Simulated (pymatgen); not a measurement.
# EuRu₂Ge₂ seen with X-rays and with neutrons

EuRu₂Ge₂ in the tetragonal space group I4/mmm; a = 4.289 Å and c = 10.115 Å (computed by DFT). The two patterns below are simulations from the same structure, for Cu Kα radiation (1.5418 Å) and neutrons of 1.622 Å (without magnetic scattering). The axis d doesn’t depend on the wavelength, so lines of the same planes stand at the same place.

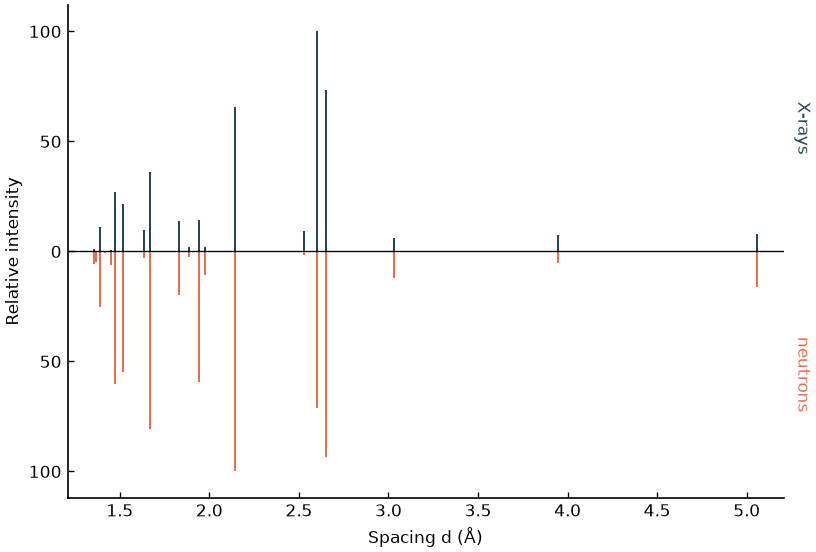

In the range that both cover, (112) (d = 2.601 Å) is the strongest line with X-rays and (200) (d = 2.144 Å) with neutrons. (114) goes from 14 % with X-rays to 59 % with neutrons. (112) goes from 100 % with X-rays to 71 % with neutrons. X-rays scatter from electrons, so Eu with 63 of them outweighs Ge with 32, and the atoms' scattering falls off towards small d. Neutrons scatter from nuclei, without such a fall-off, and with scattering lengths that have nothing to do with the number of electrons: 7.2 fm for Eu, 7.0 fm for Ru and 8.2 fm for Ge. Both patterns are scaled to their strongest line in the range shown; lines under about 0.5 % are missing. The structure is taken as given: this run doesn't tell whether it is the form that the compound takes at room conditions.

Wall times of the underlying runs (pymatgen, EuGe2Ru2), all on 1 thread of Arm Neoverse V2, shared host:

| run | wall time |
| --- | --- |
| X-ray powder pattern | 1.2 s |
| neutron powder pattern | 1.3 s |
